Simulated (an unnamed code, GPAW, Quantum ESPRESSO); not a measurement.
# Angle-resolved view of monolayer H-TaSe2, part 3 of 9

How far below the vacuum do the levels of monolayer H-TaSe2 lie, and where along the normal do they sit? The plain 1×1 cell leaves out the charge-density wave that the real sheet forms. Spin–orbit coupling is left out of the bands unless a step names it.

What experiments report for this system:
- Band energy, upper non-dispersive band, below Fermi level: 0.3 eV (ARPES; MBE-grown monolayer on bilayer graphene; 10 K; Weak non-dispersive state, seen in the graphene K-point spectrum and overlapping graphene pi bands; charge density wave phase). “Controlling structure and interfacial interaction of monolayer TaSe2 on bilayer graphene”, 2024, pmc:11018566.
- Band energy, first non-dispersive CDW state, below Fermi level: 0.3 eV (ARPES; MBE monolayer on bilayer graphene; Weak non-dispersive feature seen near graphene K point, overlapping graphene pi bands; charge-density-wave phase on a substrate.). “Controlling structure and interfacial interaction of monolayer TaSe2 on bilayer graphene”, 2024, arxiv:2407.19207.

unnamed code, Quantum ESPRESSO 7.5 and GPAW 26.7.0; DFT, PBEsol, plane-wave PAW, default files, scalar-relativistic (the session's first sound run).

So far, work function, upper face (eV): step 3 (relaxing the atoms) 5.38.

### Step 4. Layer-resolved bands, DOS and potential (continued)

Peaks of A(k,E) at the labelled points: for each region the eleven nearest the zero at most, each over 6 % of that point's highest, and the highest may be left out; weight and spread sum the levels within three half widths or 0.3 eV, so near peaks share levels. Peaks of the spectral function, the first 40 of 113 rows:

```
point  weight on  E (eV)  A (1/eV)  weight near the peak  rms spread of levels (eV)
    S      total   -4.48     12.58                     2                          0
    S      total   -3.64     12.52                     2                          0
    S      total   -2.44     12.36                     2                          0
    S      total    -1.6     12.75                     2                          0
    S      total   -0.72      12.8                     2                          0
    S      total   -0.38     12.92                     2                          0
    S      total    3.44     13.02                     4                      0.143
    S      total    3.74     12.86                     4                      0.143
    S      total    4.22     12.56                     2                          0
    S      total    4.84     13.16                     2                          0
    S        top   -4.48     4.312                 0.687                          0
    S        top   -3.64     2.907                 0.464                          0
    S        top   -2.44     2.841                 0.459                          0
    S        top    -1.6     3.885                 0.611                          0
    S        top   -0.72      4.25                 0.673                          0
    S        top   -0.38     1.873                 0.281                          0
    S        top    3.44     0.378                 0.261                      0.113
    S        top    3.74      1.34                 0.261                      0.113
    S        top    4.22     2.652                 0.426                          0
    S        top    4.84     2.875                 0.437                          0
    S     middle   -4.48     1.756                 0.276                          0
    S     middle   -3.64     5.489                  0.88                          0
    S     middle   -2.44     3.897                 0.631                          0
    S     middle    -1.6     2.992                 0.468                          0
    S     middle   -0.72     1.977                  0.29                          0
    S     middle   -0.38     7.158                 1.126                          0
    S     middle    3.44     11.64                 3.126                      0.141
    S     middle    3.74     8.516                 3.126                      0.141
    S     middle    4.22      4.92                 0.772                          0
    S     middle    4.84     6.097                 0.926                          0
    Γ      total    -5.6     12.29                     2                          0
    Γ      total   -1.82     26.93                     6                      0.066
    Γ      total   -1.68     15.65                     6                      0.066
    Γ      total    -0.7     25.23                     4                      0.005
    Γ      total     0.6     12.62                     2                          0
    Γ      total    3.44        31                     8                      0.049
    Γ      total    3.52     30.43                     8                      0.049
    Γ      total     4.4     12.71                     2                          0
    Γ        top    -5.6      2.74                 0.446                          0
    Γ        top   -1.82     3.909                 1.175                       0.07
```

The DOS has structure finer than the step of the table below, so its rows give means over 2 eV, whole bins alone (the curve runs from -16.0 to 6.03 eV). Peaks (eV: height): total -12.3: 4.75, -2.8: 4.07, -1.4: 5.60, 3.2: 5.41; Se 4p -3.6: 2.40, -2.8: 2.97, -1.5: 4.09, -0.9: 2.01; Ta 5d -0.1: 1.96, 2.7: 1.93, 3.2: 3.43, 4.9: 1.62; Se 4s -12.3: 4.00; Ta 6s -13.6: 0.208, -5.2: 0.247, 4.8: 0.214, 5.2: 0.424.

* holds the states left over by the projection beside any projected weight of its own. DOS against E, zero at the Fermi level; means over each step; values in states/eV/cell:

```
E (eV)  total   Se 4p    Ta 5d    Se 4s   Ta 6s   Ta 6p*
   -14  0.403  0.0141  0.00712    0.284  0.0959  0.00237
   -12   1.60  0.0317    0.164     1.35  0.0365   0.0112
   -10      0       0        0        0       0        0
    -8      0       0        0        0       0        0
    -6  0.532   0.331    0.105   0.0240  0.0645  0.00845
    -4   2.22    1.45    0.540   0.0961  0.0916   0.0407
    -2   2.88    2.03    0.751   0.0407  0.0124   0.0518
     0   1.37   0.542    0.759   0.0112  0.0147   0.0386
     2  0.686   0.210    0.416  0.00671  0.0147   0.0385
     4   2.98   0.852     1.79   0.0777  0.0654    0.197
```

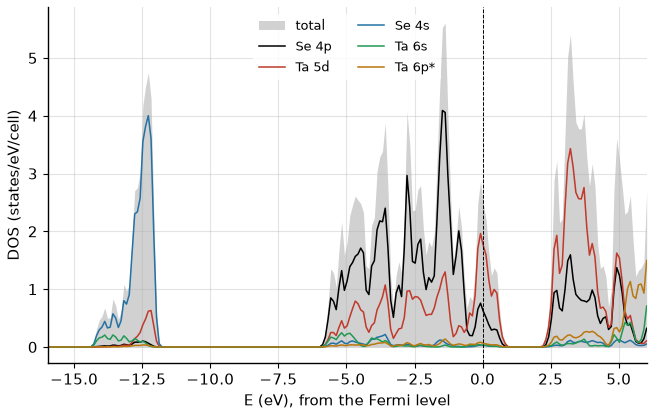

DOS, plotted against E.

This run's widths, added to any smearing of the DOS itself: Gaussian 0.45 eV, Lorentzian 0.1 eV. Intensity against binding energy, zero at the Fermi level; values in % of the maximum within 13 eV:

```
binding energy (eV)  21.2 eV  100 eV  150 eV  1486.7 eV  5414.7 eV
                 -1    0.950   0.569   0.415      0.761      0.443
                  0     41.3    23.2    11.2       30.1       18.0
                  1     56.6    34.8    35.3       48.8       26.6
                  2     61.2    36.7    31.1       50.2       28.2
                  3     51.0    31.5    29.2       43.4       24.4
                  4     56.0    37.5    35.6       50.7       30.1
                  5     45.3    29.8    27.4       40.5       24.5
                  6     4.27    2.91    2.83       3.97       2.42
                  7    0.495   0.377   0.351      0.493      0.315
                  8    0.258   0.251   0.237      0.310      0.218
                  9    0.165   0.247   0.239      0.285      0.227
                 10    0.116   0.360   0.354      0.386      0.346
                 11   0.0868   0.951   0.944      0.971      0.941
                 12        -    50.3    49.3       50.5       50.0
                 13        -    40.0    41.7       39.8       41.0
                 14        -    10.0    10.7       10.1       10.9
                 15        -   0.441   0.454      0.450      0.452
```

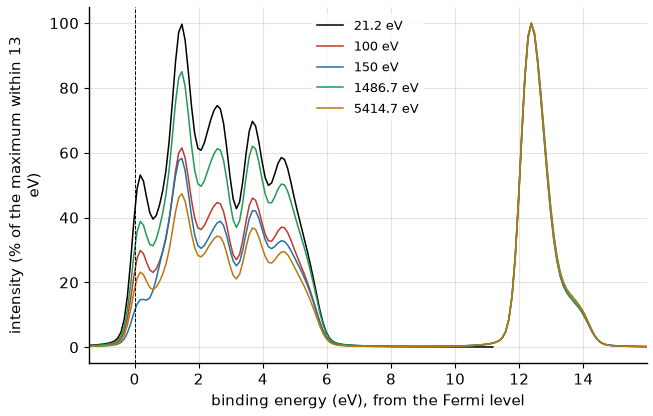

Intensity, plotted against binding energy.

Maxima picked by a test of local sharpness, so broad peaks and shoulders can be missing; peaks within 0.45 eV of a curve's cut are left out. Valence peaks, by row:

```
photon energy (eV)  binding energy (eV)  height (% of the maximum within 13 eV)  main shell  its share (%)
              21.2                  4.6                                   58.68       Ta 5d          51.01
              21.2                  3.7                                   69.88       Se 4p          51.45
              21.2                  2.6                                   74.65       Ta 5d          52.05
              21.2                 1.45                                     100       Se 4p          55.85
              21.2                  0.2                                   53.36       Ta 5d          83.97
               100                12.35                                     100       Se 4s          88.69
               100                  4.6                                   37.16       Se 4p          49.51
               100                  3.7                                   46.21       Se 4p          49.97
               100                  2.6                                   44.77       Se 4p           51.2
               100                 1.45                                   61.72       Se 4p          58.11
               100                  0.2                                   29.99       Ta 5d          79.93
               150                 12.4                                     100       Se 4s          95.74
               150                  4.6                                   32.91       Se 4p          77.38
               150                  3.7                                   42.44       Se 4p          75.31
               150                 2.65                                   38.95       Se 4p          82.41
               150                 1.45                                   58.68       Se 4p           84.6
              1487                12.35                                     100       Se 4s          85.45
              1487                  4.6                                   50.51       Se 4p          54.14
              1487                  3.7                                    62.3       Se 4p          55.09
              1487                  2.6                                   61.43       Se 4p          55.47
              1487                 1.45                                   85.37       Se 4p          62.44
              1487                  0.2                                   39.01       Ta 5d          77.61
              5415                 12.4                                     100       Se 4s          91.13
              5415                 4.65                                   29.56       Se 4p          46.28
              5415                  3.7                                   36.96       Se 4p          46.86
              5415                  2.6                                   34.38       Se 4p          50.02
              5415                 1.45                                   47.52       Se 4p          56.61
              5415                  0.2                                   23.26       Ta 5d          79.05
```

From the Fermi level. Planar mean, electrostatic potential against z:

```
z (Å)  planar mean, electrostatic potential (eV)
    0                                       5.42
    1                                       5.42
    2                                       5.42
    3                                       5.42
    4                                       5.41
    5                                       5.39
    6                                       4.86
    7                                      -2.53
    8                                      -4.92
    9                                      -14.4
   10                                      -5.70
   11                                      -3.72
   12                                       3.86
   13                                       5.34
   14                                       5.41
   15                                       5.42
   16                                       5.42
   17                                       5.42
   18                                       5.42
```

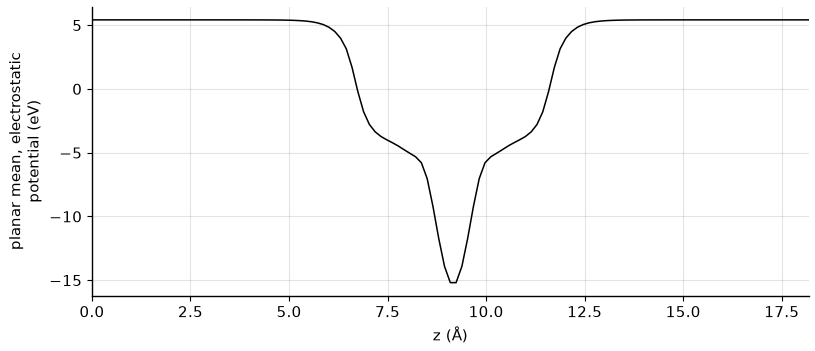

Planar mean, electrostatic potential, plotted against z.

The intensity has structure finer than the step of the table below, so its rows give means over 2 eV, whole bins alone (the curve runs from -16.0 to 1.43 eV). Peaks (eV: height): Se K-beta valence -2.0: 100.0; Se K-beta valence, E along x -2.4: 97.6; Se K-beta valence, E along y -2.4: 97.5; Se K-beta valence, E along z -1.7: 110; Se L3-N1 -12.5: 99.8.

Shapes are the site's partial DOS without matrix elements, which overweights lines from ligand s bands. Table of intensity by emission energy less the core level's binding energy, zero at the Fermi level; means over each step; values in % of the unpolarised maximum:

```
emission energy less the core level's binding energy (eV)  Se K-beta valence  Se K-beta valence, E along x  Se K-beta valence, E along y  Se K-beta valence, E along z  Se L3-N1  Ta L-beta5
                                                      -14               3.20                          3.12                          3.12                          3.34      28.8        14.9
                                                      -12               4.53                          4.49                          4.49                          4.62      62.0        20.6
                                                      -10               5.87                          5.89                          5.89                          5.83      6.38        21.0
                                                       -8               12.2                          12.4                          12.4                          11.7      1.99        29.4
                                                       -6               39.4                          40.9                          40.9                          36.3      2.63        54.3
                                                       -4               84.7                          83.5                          83.5                          87.0      5.36        86.9
                                                       -2               96.9                          93.0                          93.0                           104      2.90        97.8
                                                        0               49.8                          46.2                          46.3                          56.4      1.05        73.6
```

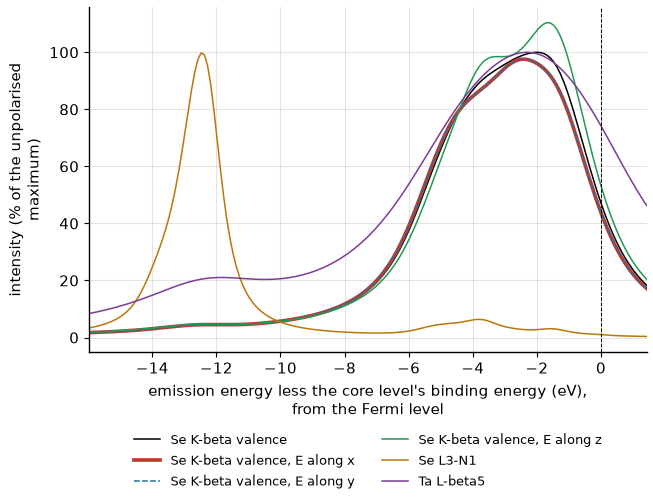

Intensity against emission energy less the core level's binding energy.

Window up to 6.0 eV. Shell moments, by row:

```
element  shell  occupied states an atom  centre of occupied part (eV)  rms width of occupied part (eV)  centre up to the window's top (eV)  rms width up to the window's top (eV)
     Se     4s                    1.801                        -11.78                            2.705                              -10.74                                  4.741
     Se     4p                    4.272                        -2.887                            1.784                              -1.292                                  3.265
     Ta     6s                   0.6196                        -8.174                            4.605                              -2.406                                  7.382
     Ta    6p*                   0.2781                        -3.505                            3.368                               3.592                                  3.536
     Ta     5d                    3.893                        -3.332                            3.202                              0.5609                                  3.973
```

The spectra weight each projected shell by its atomic cross section (Dirac–Hartree–Slater) and angular factor, for unpolarised light with the analyser at 54.7° from the beam. Broadening, on top of any smearing of the DOS itself: a Gaussian of 0.45 eV and a Lorentzian of 0.1 eV plus 0 times the binding energy (full widths), Fermi edge at 77 K. Each atom is damped by exp[−depth/(λ cos θ)], θ = 0° from the normal, λ from the universal curve. The files freeze Ta 4f, so the spectra stop above those lines. Curves are cut 10 eV under the photon energy, above any shell that the free atom's threshold puts out of reach, or at the lower edge of the window: 11.2 eV at 21.2 eV, 16 eV at 100 eV, 16 eV at 150 eV, 16 eV at 1486.7 eV and 16 eV at 5414.7 eV. A star in tables and legends marks shells that hold the states left over by the projection (1.1 % of the filled ones), a stand-in for orbitals that the files don't project on. Dipole terms alone, which is rough above 3 keV; no background, satellites or final-state effects.

How the area divides among the shells (%):

```
shell  21.2 eV  100 eV  150 eV  1486.7 eV  5414.7 eV
Se 4s      0.0    34.0    39.5       26.4       40.3
Se 4p     48.6    33.4    49.9       40.1       29.0
Ta 6s      0.0     0.7     0.9        0.9        2.1
Ta 5d     51.2    31.8     9.6       32.4       28.2
```

Cross sections used, in Mb an electron:

```
shell  21.2 eV  100 eV  150 eV  1486.7 eV  5414.7 eV
Se 4s        -   0.065   0.040     0.0011     8.1e-5
Se 4p      2.0   0.027   0.021     6.9e-4     2.4e-5
Ta 6s    0.025  0.0085  0.0056     2.3e-4     2.4e-5
Ta 5d      5.2   0.059  0.0093     0.0012     5.2e-5
```

Regions along c: top from 10.4 to 14.8 Å, middle from 8.3 to 10.0 Å.

States with weight above 0.08 nearest the zero at S of the zone, within the window kept, -5.7 to 4.9 eV (levels that the program groups as degenerate share a row):

```
E (eV)  weight, total  weight, top  weight, middle  spin
 -2.45           1.00         0.23            0.32  down
 -2.45           1.00         0.23            0.32    up
 -1.59           1.00         0.30            0.23  down
 -1.59           1.00         0.30            0.23    up
 -0.73           1.00         0.34            0.14  down
 -0.73           1.00         0.34            0.14    up
 -0.38           1.00         0.14            0.56  down
 -0.38           1.00         0.14            0.56    up
  3.45           1.00         0.03            0.90  down
  3.45           1.00         0.03            0.90    up
```

States with weight above 0.08 nearest the zero at Γ of the zone, within the window kept, -5.7 to 4.9 eV (levels that the program groups as degenerate share a row):

```
E (eV)  weight, total  weight, top  weight, middle  spin
 -1.82           1.00         0.14            0.58  down
 -1.82           1.00         0.14            0.58    up
 -1.68           1.00         0.32            0.17  down
 -1.68           1.00         0.32            0.17    up
 -0.70           1.00         0.22            0.35  down
 -0.70           1.00         0.22            0.35    up
 -0.69           1.00         0.22            0.35  down
 -0.69           1.00         0.22            0.35    up
  0.61           1.00         0.19            0.40  down
  0.61           1.00         0.19            0.40    up
```

States with weight above 0.08 nearest the zero at N of the zone, within the window kept, -5.7 to 4.9 eV (levels that the program groups as degenerate share a row):

```
E (eV)  weight, total  weight, top  weight, middle  spin
 -2.44           1.00         0.23            0.32  down
 -2.44           1.00         0.23            0.32    up
 -1.60           1.00         0.30            0.23  down
 -1.60           1.00         0.30            0.23    up
 -0.72           1.00         0.34            0.14  down
 -0.72           1.00         0.34            0.14    up
 -0.38           1.00         0.14            0.56  down
 -0.38           1.00         0.14            0.56    up
  3.44           1.00         0.03            0.90  down
  3.44           1.00         0.03            0.90    up
```

States with weight above 0.08 nearest the zero at P of the zone, within the window kept, -5.7 to 4.9 eV (levels that the program groups as degenerate share a row):

```
E (eV)  weight, total  weight, top  weight, middle  spin
 -2.44           1.00         0.23            0.32  down
 -2.44           1.00         0.23            0.32    up
 -1.60           1.00         0.30            0.23  down
 -1.60           1.00         0.30            0.23    up
 -0.72           1.00         0.34            0.14  down
 -0.72           1.00         0.34            0.14    up
 -0.38           1.00         0.14            0.56  down
 -0.38           1.00         0.14            0.56    up
  3.44           1.00         0.03            0.90  down
  3.44           1.00         0.03            0.90    up
```

The largest force component on a free atom is 0.018 eV/Å, so the atoms are at rest for these settings too. The work function differs by 0.03 eV from that of the relaxation's coarser mesh, a measure of the mesh error. The starting moments died away, so the state found is non-magnetic. At the Fermi level the DOS is 2.60 states/eV a cell, and on the broadened curves Ta 5d holds 70 % of the total there.

Cost of the run (unnamed code, SCF, states at listed k-points, fields at the nuclei and DOS, PBEsol, spin-polarised, TaSe2, 3 atoms, k-mesh 12×12×1, cutoff 420 eV): 13 s of wall time on 8 threads of Arm Neoverse V2, shared host.

(Part 3 of 9 ends here.)

[Logs are printed without paths, hosts, clocks, repeated set-up lines and the standing remarks that a program may print on its own settings, such as how far it seeks lower states.]

[Hosts, paths, dates, database ids (printed as entryN), source tags and the programs' standing remarks are cut or masked in the printed files.]

[Maps of the electrostatic potential energy from the unnamed code leave out the sawtooth potential of an applied field or a dipole correction, so their vacuum need not be flat; work functions include it.]
